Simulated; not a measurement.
# Ti₃P seen along its three axes

Ti₃P, tetragonal, space group P4₂/n (No. 86), a = 9.935 Å and c = 4.973 Å. This is the relaxed structure, by r²SCAN.

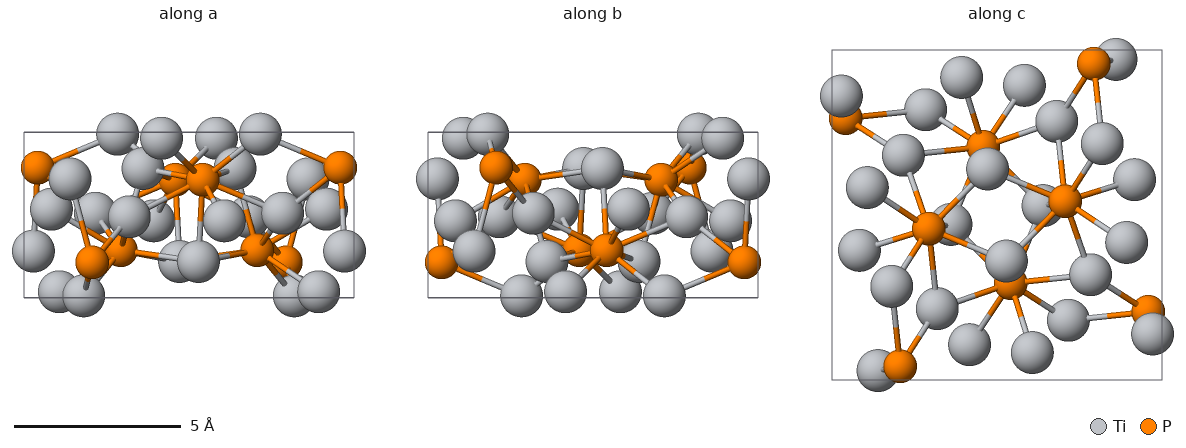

Down c the outline of the cell is a square, 9.94 Å on a side. The other two views show the cell's height c = 4.97 Å.

Whether Ti₃P takes this structure at room conditions isn't tested here.

Measured cost: 7.1 min on 4 threads of Arm Neoverse V2, shared host (cell relaxation, r2SCAN, Ti3P, 32 atoms, k-mesh 4×4×8, cutoff 500 eV).
